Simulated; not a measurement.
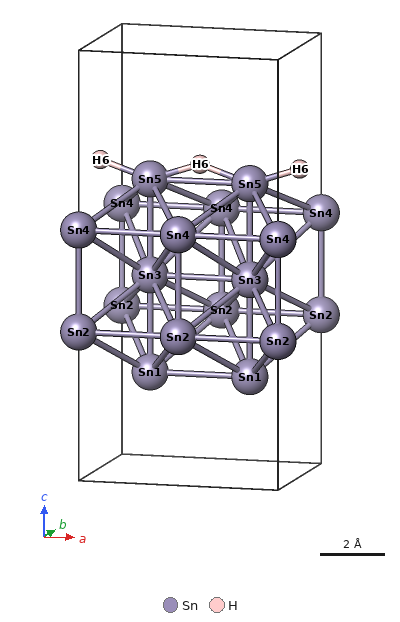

The input geometry (ball-and-stick view of the 2 × 1 repeat of the cell, with the vacuum cut short, seen slightly off an axis; atoms are numbered from 1 in the order of the input). An atom can appear more than once, as a periodic image.

Run report: Sn5H, geometry relaxation (part 1 of 2)

Sn5H (slab, 6 atoms in the cell), computed with DFT PBEsol, scalar-relativistic, plane waves, PAW, no spin polarisation.

The structure derives from an entry of the Crystallography Open Database. The input holds or restrains some coordinates. Forces given for the steps count only the free coordinates. It belongs to a series of runs on one base structure; here: H put at a bridge Sn-Sn site. Figures and captions count atoms from 1; the log counts them from 0 in places.

**What the program printed**
```
Engine: dft, x86_64-unknown-linux-gnu
Pseudopotentials: kind: paw
Pseudopotential: Sn, paw, valence charge 14, recommended cutoff 420 eV (normal), Sn.paw
Pseudopotential: H, paw, valence charge 1, recommended cutoff 420 eV (normal), H.paw
Functional definition: PBEsol
  exchange = pbesol_x
  correlation = pbesol_c
Crystal: 6 atoms, lattice volume = 417.504 Å³
Basis set: ecut = 420 eV, 8199 PW (Γ), exchange–correlation on 48×72×360 points (8 copies of the dense FFT grid, shifted against one another)
Bands: 43, of which v1, the nominal top of the filled ones, is band 36 counted from 1 (35 counted from 0)
Symmetry: 4 space group operations
Space group: Pmm2 (ITA 25), of the structure as read, at distance tolerance 7.5e-5 Å
k-points: 20 of 54
Non-local potential: Sn, projectors of the file, l = 0: 2, l = 1: 2, l = 2: 2, l = 3: 2
Non-local potential: H, projectors of the file, l = 0: 2, l = 1: 1
PAW form: soft (Blöchl's): semilocal exchange-correlation on the pseudo side does not see the compensation charge
PAW frozen core: Sn, regenerated for the run's functional, and the local potential with it (the file was generated under x = pbe(κ = 0.804, μ = 0.2195149727645171), c = pbe(β = 0.06672455060314922))
PAW one-centre angular grid: Sn, 590 points (default); XC on 64 Gauss nodes
PAW one-centre angular grid: H, 110 points (default); XC on 64 Gauss nodes
Initial density: superposition of atomic densities (neutral atoms: chi_scale 0, normalization atom), corrected by the library's trained network
Initial wavefunctions: pseudopotential atomic-orbital guess
Functional: x = pbesol(κ = 0.804, μ = 0.12345679012345678), c = pbesol(β = 0.046)
SCF iter   1: F=—  HF=-29762.159551 eV  |F-HF|=—  |Δ(HF+E_count)|=         —  Δρ=3.29e-3  dr2=8.13e-1  ethr=1.77e-3  p=0.052 e·Å  D=2.26e-2 V/Å  ΔV_dip=-0.57 eV  dr2_dipole=2.75e-1  V_vac-E_F(+/−)=3.74/4.31 eV  ⟨swp⟩=9.6  Hψ=3805  notcnv=0
efield: sawtooth ramp at fractional position 0.9446 (placed from the atoms, in the widest stretch of the axis that holds none; the zero of the levels goes with the place), width 0.0400; the density the first Hamiltonian is built on has a dipole p = 0.052 e·Å; the dipole correction subtracts the counter field D = 2.26e-2 V/Å, which shifts the + side's vacuum level by -0.57 eV against the − side's; the planar-averaged density in the ramp window peaks in size at 1.4e-6 e/Å³
preconditioner: auto → LDOS  [metal: Δε(μ)=0.061 eV  Ē_g=18.708 eV  σ=0.100 eV  W_gap=0.33  n_scr=52 (ndim 8)  ℏωp=15.3 eV  f_vac=0.621  D(μ)=2.57/eV (n_scr^D=8)  β→1.0]
SCF iter   2: F=—  HF=-29762.124269 eV  |F-HF|=—  |Δ(HF+E_count)|=   3.53e-2  Δρ=1.86e-3  dr2=8.55e-2  ethr=1.14e-3  p=0.028 e·Å  D=1.23e-2 V/Å  ΔV_dip=-0.31 eV  dr2_dipole=2.77e-2  V_vac-E_F(+/−)=3.69/4.00 eV  ⟨swp⟩=2.8  Hψ=1148  notcnv=0  defer=40
SCF iter   3: F=—  HF=-29762.115325 eV  |F-HF|=—  |Δ(HF+E_count)|=   8.94e-3  Δρ=7.17e-4  dr2=9.65e-3  ethr=1.20e-4  p=0.047 e·Å  D=2.04e-2 V/Å  ΔV_dip=-0.52 eV  dr2_dipole=2.71e-3  V_vac-E_F(+/−)=3.54/4.06 eV  ⟨swp⟩=2.0  Hψ=1628  notcnv=0  defer=40
SCF iter   4: F=—  HF=-29762.114053 eV  |F-HF|=—  |Δ(HF+E_count)|=   1.27e-3  Δρ=1.25e-4  dr2=4.75e-4  ethr=1.36e-5  p=0.045 e·Å  D=1.96e-2 V/Å  ΔV_dip=-0.50 eV  dr2_dipole=1.32e-4  V_vac-E_F(+/−)=3.56/4.06 eV  ⟨swp⟩=2.0  Hψ=1547  notcnv=0  defer=40
SCF iter   5: F=—  HF=-29762.114044 eV  |F-HF|=—  |Δ(HF+E_count)|=   8.34e-6  Δρ=4.95e-5  dr2=3.75e-5  ethr=6.69e-7  p=0.045 e·Å  D=1.97e-2 V/Å  ΔV_dip=-0.50 eV  dr2_dipole=6.98e-6  V_vac-E_F(+/−)=3.55/4.05 eV  ⟨swp⟩=2.5  Hψ=1234  notcnv=0  defer=40
SCF iter   6: F=-29762.114043 eV  HF=-29762.114042 eV  |F-HF|=9.51e-7  |Δ(HF+E_count)|=   2.00e-6  Δρ=1.68e-5  dr2=1.53e-6  ethr=3.17e-8  p=0.045 e·Å  D=1.96e-2 V/Å  ΔV_dip=-0.50 eV  dr2_dipole=4.73e-8  V_vac-E_F(+/−)=3.55/4.05 eV  ⟨swp⟩=22.3  Hψ=10042  notcnv=0
SCF 1 converged in 6 iterations: F = -29762.114043 eV  dr2 = 1.53e-6
  greatest PAW one-centre occupation: 0.992 electrons in one spin orbital (limit 2), on the Sn atom at site 3 (counted from 0), in its partial waves of l = 2
relax step   1: F+E_penalty+E_count = -29762.11404340 eV  Δ(F+E_penalty+E_count) = +0.000e0 eV  max|allowed force component| = 1.827e0 eV/Å  Δτ_max = 0.0000 Å  (6 SCF iters, dr2 threshold 2.25e-5 eV, accepted)
Initial density: handed on by an earlier stage of this run
Initial wavefunctions: those handed on with the density
iter 1 solved again at ethr=9.59e-5 eV; its pass at ethr=3.10e-3 eV (dr2=6.81e-2 eV) is discarded
SCF iter   1: F=—  HF=-29762.526286 eV  |F-HF|=—  |Δ(HF+E_count)|=         —  Δρ=3.70e-3  dr2=6.85e-2  ethr=9.59e-5  p=0.045 e·Å  D=1.96e-2 V/Å  ΔV_dip=-0.50 eV  dr2_dipole=1.47e-2  V_vac-E_F(+/−)=3.58/4.08 eV  ⟨swp⟩=1.5  Hψ=3451  notcnv=0  defer=25
efield: sawtooth ramp at fractional position 0.9446 (handed on by an earlier solve), width 0.0400; the density the first Hamiltonian is built on has a dipole p = 0.045 e·Å; the dipole correction subtracts the counter field D = 1.96e-2 V/Å, which shifts the + side's vacuum level by -0.50 eV against the − side's; the planar-averaged density in the ramp window peaks in size at 3.9e-7 e/Å³
preconditioner: auto → LDOS  [metal: Δε(μ)=0.007 eV  Ē_g=18.746 eV  σ=0.100 eV  W_gap=0.04  n_scr=52 (ndim 8)  ℏωp=15.3 eV  f_vac=0.623  D(μ)=2.41/eV (n_scr^D=8)  β→1.0]
SCF iter   2: F=—  HF=-29762.515166 eV  |F-HF|=—  |Δ(HF+E_count)|=   1.11e-2  Δρ=8.52e-4  dr2=1.71e-2  ethr=9.59e-5  p=0.011 e·Å  D=4.77e-3 V/Å  ΔV_dip=-0.12 eV  dr2_dipole=6.55e-3  V_vac-E_F(+/−)=3.90/4.03 eV  ⟨swp⟩=2.0  Hψ=1114  notcnv=0  defer=25
SCF iter   3: F=—  HF=-29762.512903 eV  |F-HF|=—  |Δ(HF+E_count)|=   2.26e-3  Δρ=2.34e-4  dr2=1.00e-3  ethr=2.41e-5  p=0.026 e·Å  D=1.14e-2 V/Å  ΔV_dip=-0.29 eV  dr2_dipole=3.22e-4  V_vac-E_F(+/−)=3.76/4.05 eV  ⟨swp⟩=2.0  Hψ=1061  notcnv=0  defer=33
SCF iter   4: F=—  HF=-29762.512795 eV  |F-HF|=—  |Δ(HF+E_count)|=   1.08e-4  Δρ=6.07e-5  dr2=2.22e-5  ethr=1.41e-6  p=0.025 e·Å  D=1.09e-2 V/Å  ΔV_dip=-0.28 eV  dr2_dipole=7.38e-7  V_vac-E_F(+/−)=3.77/4.05 eV  ⟨swp⟩=2.0  Hψ=1512  notcnv=0  defer=33
SCF iter   5: F=-29762.512791 eV  HF=-29762.512792 eV  |F-HF|=5.79e-7  |Δ(HF+E_count)|=   3.50e-6  Δρ=1.74e-5  dr2=1.97e-6  ethr=3.12e-8  p=0.025 e·Å  D=1.10e-2 V/Å  ΔV_dip=-0.28 eV  dr2_dipole=5.80e-9  V_vac-E_F(+/−)=3.77/4.05 eV  ⟨swp⟩=21.6  Hψ=10122  notcnv=0
SCF 2 converged in 5 iterations: F = -29762.512791 eV  dr2 = 1.97e-6
  greatest PAW one-centre occupation: 0.992 electrons in one spin orbital (limit 2), on the Sn atom at site 0 (counted from 0), in its partial waves of l = 2
relax step   2: F+E_penalty+E_count = -29762.51279115 eV  Δ(F+E_penalty+E_count) = -3.987e-1 eV  max|allowed force component| = 1.182e0 eV/Å  Δτ_max = 0.1947 Å  (5 SCF iters, dr2 threshold 1.00e-4 eV, accepted)
SCF iter   1: F=—  HF=-29762.699588 eV  |F-HF|=—  |Δ(HF+E_count)|=         —  Δρ=3.39e-3  dr2=5.02e-2  ethr=8.52e-4  p=0.025 e·Å  D=1.10e-2 V/Å  ΔV_dip=-0.28 eV  dr2_dipole=4.38e-3  V_vac-E_F(+/−)=3.77/4.05 eV  ⟨swp⟩=4.6  Hψ=1953  notcnv=0  defer=44
efield: sawtooth ramp at fractional position 0.9446 (handed on by an earlier solve), width 0.0400; the density the first Hamiltonian is built on has a dipole p = 0.025 e·Å; the dipole correction subtracts the counter field D = 1.10e-2 V/Å, which shifts the + side's vacuum level by -0.28 eV against the − side's; the planar-averaged density in the ramp window peaks in size at 4.1e-7 e/Å³
preconditioner: auto → LDOS  [metal: Δε(μ)=0.028 eV  Ē_g=18.743 eV  σ=0.100 eV  W_gap=0.16  n_scr=52 (ndim 8)  ℏωp=15.3 eV  f_vac=0.622  D(μ)=3.38/eV (n_scr^D=8)  β→1.0]
SCF iter   2: F=—  HF=-29762.685615 eV  |F-HF|=—  |Δ(HF+E_count)|=   1.40e-2  Δρ=6.16e-4  dr2=1.74e-3  ethr=7.07e-5  p=0.000 e·Å  D=1.29e-4 V/Å  ΔV_dip=-0.00 eV  dr2_dipole=1.11e-5  V_vac-E_F(+/−)=4.04/4.04 eV  ⟨swp⟩=2.1  Hψ=1311  notcnv=0  defer=41
SCF iter   3: F=—  HF=-29762.685583 eV  |F-HF|=—  |Δ(HF+E_count)|=   3.20e-5  Δρ=1.63e-4  dr2=2.15e-4  ethr=2.45e-6  p=0.003 e·Å  D=1.49e-3 V/Å  ΔV_dip=-0.04 eV  dr2_dipole=3.91e-5  V_vac-E_F(+/−)=4.00/4.04 eV  ⟨swp⟩=2.7  Hψ=1588  notcnv=0  defer=41
SCF iter   4: F=-29762.685526 eV  HF=-29762.685557 eV  |F-HF|=3.09e-5  |Δ(HF+E_count)|=   2.55e-5  Δρ=6.53e-5  dr2=3.28e-5  ethr=1.23e-7  p=0.003 e·Å  D=1.28e-3 V/Å  ΔV_dip=-0.03 eV  dr2_dipole=3.47e-6  V_vac-E_F(+/−)=4.01/4.04 eV  ⟨swp⟩=21.9  Hψ=10248  notcnv=0
SCF 3 converged in 4 iterations: F = -29762.685526 eV  dr2 = 3.28e-5
relax step   3: F+E_penalty+E_count = -29762.68552647 eV  Δ(F+E_penalty+E_count) = -1.727e-1 eV  max|allowed force component| = 4.282e-1 eV/Å  Δτ_max = 0.1948 Å  (4 SCF iters, dr2 threshold 8.73e-5 eV, accepted)
SCF iter   1: F=—  HF=-29762.775443 eV  |F-HF|=—  |Δ(HF+E_count)|=         —  Δρ=3.79e-3  dr2=5.80e-2  ethr=9.29e-4  p=0.003 e·Å  D=1.28e-3 V/Å  ΔV_dip=-0.03 eV  dr2_dipole=2.48e-3  V_vac-E_F(+/−)=4.01/4.04 eV  ⟨swp⟩=4.6  Hψ=2201  notcnv=0  defer=27
efield: sawtooth ramp at fractional position 0.9446 (handed on by an earlier solve), width 0.0400; the density the first Hamiltonian is built on has a dipole p = 0.003 e·Å; the dipole correction subtracts the counter field D = 1.28e-3 V/Å, which shifts the + side's vacuum level by -0.03 eV against the − side's; the planar-averaged density in the ramp window peaks in size at 4.7e-7 e/Å³
preconditioner: auto → LDOS  [metal: Δε(μ)=0.065 eV  Ē_g=18.731 eV  σ=0.100 eV  W_gap=0.34  n_scr=52 (ndim 8)  ℏωp=15.3 eV  f_vac=0.616  D(μ)=3.62/eV (n_scr^D=12)  β→1.0]
SCF iter   2: F=—  HF=-29762.760787 eV  |F-HF|=—  |Δ(HF+E_count)|=   1.47e-2  Δρ=6.78e-4  dr2=5.29e-3  ethr=8.17e-5  p=-0.009 e·Å  D=-3.73e-3 V/Å  ΔV_dip=0.10 eV  dr2_dipole=7.01e-4  V_vac-E_F(+/−)=4.13/4.03 eV  ⟨swp⟩=2.0  Hψ=1303  notcnv=0  defer=31
SCF iter   3: F=—  HF=-29762.760526 eV  |F-HF|=—  |Δ(HF+E_count)|=   2.61e-4  Δρ=2.89e-4  dr2=4.52e-4  ethr=7.45e-6  p=-0.007 e·Å  D=-3.22e-3 V/Å  ΔV_dip=0.08 eV  dr2_dipole=4.58e-6  V_vac-E_F(+/−)=4.11/4.03 eV  ⟨swp⟩=2.0  Hψ=1561  notcnv=0  defer=31
SCF iter   4: F=—  HF=-29762.760417 eV  |F-HF|=—  |Δ(HF+E_count)|=   1.09e-4  Δρ=1.09e-4  dr2=8.83e-5  ethr=6.37e-7  p=-0.007 e·Å  D=-3.07e-3 V/Å  ΔV_dip=0.08 eV  dr2_dipole=1.50e-6  V_vac-E_F(+/−)=4.11/4.03 eV  ⟨swp⟩=2.0  Hψ=1538  notcnv=0  defer=31
SCF iter   5: F=-29762.760390 eV  HF=-29762.760400 eV  |F-HF|=1.02e-5  |Δ(HF+E_count)|=   1.62e-5  Δρ=4.11e-5  dr2=1.13e-5  ethr=3.39e-8  p=-0.007 e·Å  D=-3.07e-3 V/Å  ΔV_dip=0.08 eV  dr2_dipole=4.62e-7  V_vac-E_F(+/−)=4.11/4.03 eV  ⟨swp⟩=21.1  Hψ=9989  notcnv=0
SCF 4 converged in 5 iterations: F = -29762.760390 eV  dr2 = 1.13e-5
relax step   4: F+E_penalty+E_count = -29762.76039009 eV  Δ(F+E_penalty+E_count) = -7.486e-2 eV  max|allowed force component| = 1.828e-1 eV/Å  Δτ_max = 0.1985 Å  (5 SCF iters, dr2 threshold 2.41e-5 eV, accepted)
SCF iter   1: F=—  HF=-29762.797618 eV  |F-HF|=—  |Δ(HF+E_count)|=         —  Δρ=3.49e-3  dr2=5.47e-2  ethr=8.90e-4  p=-0.007 e·Å  D=-3.07e-3 V/Å  ΔV_dip=0.08 eV  dr2_dipole=4.28e-3  V_vac-E_F(+/−)=4.10/4.02 eV  ⟨swp⟩=4.7  Hψ=2237  notcnv=0  defer=29
efield: sawtooth ramp at fractional position 0.9446 (handed on by an earlier solve), width 0.0400; the density the first Hamiltonian is built on has a dipole p = -0.007 e·Å; the dipole correction subtracts the counter field D = -3.07e-3 V/Å, which shifts the + side's vacuum level by +0.08 eV against the − side's; the planar-averaged density in the ramp window peaks in size at 4.3e-7 e/Å³
preconditioner: auto → LDOS  [metal: Δε(μ)=0.084 eV  Ē_g=18.696 eV  σ=0.100 eV  W_gap=0.39  n_scr=52 (ndim 8)  ℏωp=15.3 eV  f_vac=0.610  D(μ)=3.05/eV (n_scr^D=8)  β→1.0]
SCF iter   2: F=—  HF=-29762.785600 eV  |F-HF|=—  |Δ(HF+E_count)|=   1.20e-2  Δρ=5.87e-4  dr2=4.85e-3  ethr=7.70e-5  p=-0.019 e·Å  D=-8.25e-3 V/Å  ΔV_dip=0.21 eV  dr2_dipole=6.62e-4  V_vac-E_F(+/−)=4.21/4.00 eV  ⟨swp⟩=2.0  Hψ=1260  notcnv=0  defer=30
SCF iter   3: F=—  HF=-29762.785236 eV  |F-HF|=—  |Δ(HF+E_count)|=   3.64e-4  Δρ=2.47e-4  dr2=4.68e-4  ethr=6.83e-6  p=-0.017 e·Å  D=-7.24e-3 V/Å  ΔV_dip=0.18 eV  dr2_dipole=5.76e-5  V_vac-E_F(+/−)=4.19/4.00 eV  ⟨swp⟩=2.0  Hψ=1561  notcnv=0  defer=30
SCF iter   4: F=—  HF=-29762.785155 eV  |F-HF|=—  |Δ(HF+E_count)|=   8.11e-5  Δρ=8.67e-5  dr2=6.17e-5  ethr=6.59e-7  p=-0.016 e·Å  D=-6.96e-3 V/Å  ΔV_dip=0.18 eV  dr2_dipole=3.44e-6  V_vac-E_F(+/−)=4.18/4.00 eV  ⟨swp⟩=2.0  Hψ=1537  notcnv=0  defer=30
iter 5 did not close the SCF: its close was put off until two iterations running show no level that it waits for move by more than its bar (scf_convergence_deferred on its scf_iter line)
SCF iter   5: F=-29762.785141 eV  HF=-29762.785144 eV  |F-HF|=3.39e-6  |Δ(HF+E_count)|=   1.02e-5  Δρ=2.29e-5  dr2=4.27e-6  ethr=6.18e-9  p=-0.016 e·Å  D=-6.96e-3 V/Å  ΔV_dip=0.18 eV  dr2_dipole=4.52e-7  V_vac-E_F(+/−)=4.18/4.00 eV  ⟨swp⟩=19.1  Hψ=8807  notcnv=0
iter 6 did not close the SCF: its close was put off until two iterations running show no level that it waits for move by more than its bar (scf_convergence_deferred on its scf_iter line)
SCF iter   6: F=-29762.785144 eV  HF=-29762.785144 eV  |F-HF|=3.29e-7  |Δ(HF+E_count)|=   5.53e-8  Δρ=6.66e-6  dr2=4.75e-7  ethr=6.01e-9  p=-0.016 e·Å  D=-6.95e-3 V/Å  ΔV_dip=0.18 eV  dr2_dipole=6.51e-11  V_vac-E_F(+/−)=4.18/4.00 eV  ⟨swp⟩=12.4  Hψ=7428  notcnv=0
SCF iter   7: F=-29762.785144 eV  HF=-29762.785144 eV  |F-HF|=2.16e-8  |Δ(HF+E_count)|=   1.39e-8  Δρ=9.75e-7  dr2=8.22e-9  ethr=6.69e-10  p=-0.016 e·Å  D=-6.95e-3 V/Å  ΔV_dip=0.18 eV  dr2_dipole=1.78e-10  V_vac-E_F(+/−)=4.18/4.00 eV  ⟨swp⟩=10.2  Hψ=6701  notcnv=0
SCF 5 converged in 7 iterations: F = -29762.785144 eV  dr2 = 8.22e-9
relax step   5: F+E_penalty+E_count = -29762.78514426 eV  Δ(F+E_penalty+E_count) = -2.475e-2 eV  max|allowed force component| = 4.864e-2 eV/Å  Δτ_max = 0.1894 Å  (7 SCF iters, dr2 threshold 4.39e-6 eV, accepted)
SCF iter   1: F=—  HF=-29762.785639 eV  |F-HF|=—  |Δ(HF+E_count)|=         —  Δρ=5.01e-4  dr2=1.23e-3  ethr=2.68e-5  p=-0.016 e·Å  D=-6.95e-3 V/Å  ΔV_dip=0.18 eV  dr2_dipole=8.70e-6  V_vac-E_F(+/−)=4.17/4.00 eV  ⟨swp⟩=3.1  Hψ=1767  notcnv=0  defer=38
efield: sawtooth ramp at fractional position 0.9446 (handed on by an earlier solve), width 0.0400; the density the first Hamiltonian is built on has a dipole p = -0.016 e·Å; the dipole correction subtracts the counter field D = -6.95e-3 V/Å, which shifts the + side's vacuum level by +0.18 eV against the − side's; the planar-averaged density in the ramp window peaks in size at 7.1e-7 e/Å³
preconditioner: auto → LDOS  [metal: Δε(μ)=0.046 eV  Ē_g=18.694 eV  σ=0.100 eV  W_gap=0.24  n_scr=52 (ndim 8)  ℏωp=15.3 eV  f_vac=0.610  D(μ)=2.83/eV (n_scr^D=8)  β→1.0]
SCF iter   2: F=—  HF=-29762.785413 eV  |F-HF|=—  |Δ(HF+E_count)|=   2.27e-4  Δρ=9.56e-5  dr2=2.24e-4  ethr=1.74e-6  p=-0.016 e·Å  D=-6.99e-3 V/Å  ΔV_dip=0.18 eV  dr2_dipole=5.20e-5  V_vac-E_F(+/−)=4.17/4.00 eV  ⟨swp⟩=2.0  Hψ=1210  notcnv=0  defer=38
SCF iter   3: F=—  HF=-29762.785408 eV  |F-HF|=—  |Δ(HF+E_count)|=   4.39e-6  Δρ=5.24e-5  dr2=2.86e-5  ethr=3.16e-7  p=-0.016 e·Å  D=-6.94e-3 V/Å  ΔV_dip=0.18 eV  dr2_dipole=5.49e-6  V_vac-E_F(+/−)=4.17/3.99 eV  ⟨swp⟩=3.0  Hψ=1588  notcnv=0  defer=38
SCF iter   4: F=—  HF=-29762.785421 eV  |F-HF|=—  |Δ(HF+E_count)|=   1.29e-5  Δρ=1.31e-5  dr2=1.38e-6  ethr=4.03e-8  p=-0.016 e·Å  D=-6.86e-3 V/Å  ΔV_dip=0.17 eV  dr2_dipole=1.40e-7  V_vac-E_F(+/−)=4.17/3.99 eV  ⟨swp⟩=2.0  Hψ=1530  notcnv=0  defer=38
SCF iter   5: F=—  HF=-29762.785421 eV  |F-HF|=—  |Δ(HF+E_count)|=   9.52e-8  Δρ=4.11e-6  dr2=1.20e-7  ethr=1.94e-9  p=-0.016 e·Å  D=-6.86e-3 V/Å  ΔV_dip=0.17 eV  dr2_dipole=1.29e-8  V_vac-E_F(+/−)=4.17/3.99 eV  ⟨swp⟩=3.0  Hψ=1645  notcnv=0  defer=38
iter 6 did not close the SCF: its close was put off until two iterations running show no level that it waits for move by more than its bar (scf_convergence_deferred on its scf_iter line)
SCF iter   6: F=-29762.785421 eV  HF=-29762.785421 eV  |F-HF|=1.04e-8  |Δ(HF+E_count)|=   5.16e-8  Δρ=1.30e-6  dr2=2.30e-8  ethr=1.41e-10  p=-0.016 e·Å  D=-6.86e-3 V/Å  ΔV_dip=0.17 eV  dr2_dipole=3.37e-9  V_vac-E_F(+/−)=4.17/3.99 eV  ⟨swp⟩=18.4  Hψ=6961  notcnv=0
iter 7 did not close the SCF: its close was put off until two iterations running show no level that it waits for move by more than its bar (scf_convergence_deferred on its scf_iter line)
SCF iter   7: F=-29762.785421 eV  HF=-29762.785421 eV  |F-HF|=2.52e-9  |Δ(HF+E_count)|=   7.69e-9  Δρ=2.04e-7  dr2=4.39e-10  ethr=3.24e-11  p=-0.016 e·Å  D=-6.86e-3 V/Å  ΔV_dip=0.17 eV  dr2_dipole=4.79e-11  V_vac-E_F(+/−)=4.17/3.99 eV  ⟨swp⟩=8.2  Hψ=5734  notcnv=0
SCF iter   8: F=-29762.785421 eV  HF=-29762.785421 eV  |F-HF|=1.02e-10  |Δ(HF+E_count)|=   2.66e-9  Δρ=6.03e-8  dr2=2.60e-11  ethr=1.00e-12  p=-0.016 e·Å  D=-6.86e-3 V/Å  ΔV_dip=0.17 eV  dr2_dipole=4.48e-13  V_vac-E_F(+/−)=4.17/3.99 eV  ⟨swp⟩=7.2  Hψ=4754  notcnv=0
SCF 6 converged in 8 iterations: F = -29762.785421 eV  dr2 = 2.60e-11
  greatest PAW one-centre occupation: 0.992 electrons in one spin orbital (limit 2), on the Sn atom at site 2 (counted from 0), in its partial waves of l = 2
relax step   6: F+E_penalty+E_count = -29762.78542136 eV  Δ(F+E_penalty+E_count) = -2.771e-4 eV  max|allowed force component| = 3.200e-2 eV/Å  Δτ_max = 0.0295 Å  (8 SCF iters, accepted)
SCF iter   1: F=—  HF=-29762.785731 eV  |F-HF|=—  |Δ(HF+E_count)|=         —  Δρ=1.10e-4  dr2=1.01e-4  ethr=1.72e-6  p=-0.016 e·Å  D=-6.86e-3 V/Å  ΔV_dip=0.17 eV  dr2_dipole=3.69e-6  V_vac-E_F(+/−)=4.17/3.99 eV  ⟨swp⟩=3.2  Hψ=1909  notcnv=0  defer=39
efield: sawtooth ramp at fractional position 0.9446 (handed on by an earlier solve), width 0.0400; the density the first Hamiltonian is built on has a dipole p = -0.016 e·Å; the dipole correction subtracts the counter field D = -6.86e-3 V/Å, which shifts the + side's vacuum level by +0.17 eV against the − side's; the planar-averaged density in the ramp window peaks in size at 7.3e-7 e/Å³
preconditioner: auto → LDOS  [metal: Δε(μ)=0.038 eV  Ē_g=18.694 eV  σ=0.100 eV  W_gap=0.20  n_scr=52 (ndim 8)  ℏωp=15.3 eV  f_vac=0.610  D(μ)=2.95/eV (n_scr^D=8)  β→1.0]
SCF iter   2: F=—  HF=-29762.785718 eV  |F-HF|=—  |Δ(HF+E_count)|=   1.31e-5  Δρ=2.90e-5  dr2=6.67e-6  ethr=1.42e-7  p=-0.016 e·Å  D=-6.73e-3 V/Å  ΔV_dip=0.17 eV  dr2_dipole=3.49e-10  V_vac-E_F(+/−)=4.17/3.99 eV  ⟨swp⟩=2.8  Hψ=1500  notcnv=0  defer=39
SCF iter   3: F=—  HF=-29762.785731 eV  |F-HF|=—  |Δ(HF+E_count)|=   1.35e-5  Δρ=2.50e-5  dr2=3.61e-6  ethr=9.39e-9  p=-0.016 e·Å  D=-6.79e-3 V/Å  ΔV_dip=0.17 eV  dr2_dipole=1.45e-9  V_vac-E_F(+/−)=4.17/3.99 eV  ⟨swp⟩=2.0  Hψ=1533  notcnv=0  defer=39
SCF iter   4: F=-29762.785730 eV  HF=-29762.785730 eV  |F-HF|=5.07e-8  |Δ(HF+E_count)|=   1.00e-6  Δρ=3.19e-6  dr2=7.24e-8  ethr=1.41e-10  p=-0.016 e·Å  D=-6.77e-3 V/Å  ΔV_dip=0.17 eV  dr2_dipole=6.06e-9  V_vac-E_F(+/−)=4.17/3.99 eV  ⟨swp⟩=17.4  Hψ=8030  notcnv=0
SCF 7 converged in 4 iterations: F = -29762.785730 eV  dr2 = 7.24e-8
relax step   7: F+E_penalty+E_count = -29762.78573046 eV  Δ(F+E_penalty+E_count) = -3.091e-4 eV  max|allowed force component| = 5.157e-3 eV/Å  Δτ_max = 0.0126 Å  (4 SCF iters, accepted)
```

Time and hardware: the PBEsol relaxation behind this (6 atoms in its input) needed 2.2 min of wall time on 2 threads of AMD EPYC 7R43 (Zen 3), with a peak memory of 0.76 GiB. The command was `dft run input.yaml --threads 2 --pin off --max-ram 5120MiB --backend cpu --events-out ev --progress --plain --runs-dir out`. The host was shared, so the time is rough. The program was a development build.
